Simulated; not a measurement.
# ENDOR lines computed for S₂⁻ on a Br site in LiBr

ENDOR finds the frequencies at which the nuclei near an unpaired electron change their orientation. For S₂⁻ on a Br site in LiBr at 333 mT they were computed as |ν ± A/2| from the Larmor frequencies ν and the hyperfine couplings A of density-functional theory, with the field along the principal axes of each nucleus in turn. A dotted line marks the bare Larmor frequency where the scale includes it. Quadrupole splittings are left out. Not all nuclei near the centre are drawn. The functional is PBE. Atoms that lie as near to a neighbouring centre as to this one are left out, among them all Br atoms, whose nuclei therefore don't show.

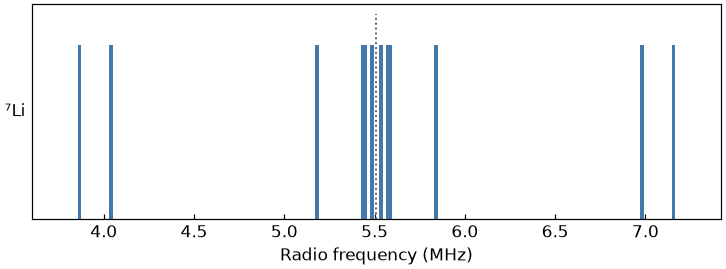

For ⁷Li the nuclear Larmor frequency at this field is 5.51 MHz. The most strongly coupled one drawn (3.29 MHz along its principal axis of largest coupling) gives lines at 3.86 and 7.16 MHz, which lie on both sides of the Larmor frequency and differ by the coupling.

Measured cost of this study's runs, whether or not they are used above (Li8S2Br7, 17 atoms, k-mesh 2×2×2), on shared hosts:

| program | run | level | cutoff | hardware | wall time |
| --- | --- | --- | --- | --- | --- |
| unnamed code | relaxation of atoms | PBE, spin-polarised | 420 eV | 4 threads of Arm Neoverse V2 | 37 s |
| unnamed code | SCF | PBE, spin-polarised | 420 eV | 4 threads of Arm Neoverse V2 | 7.1 s |
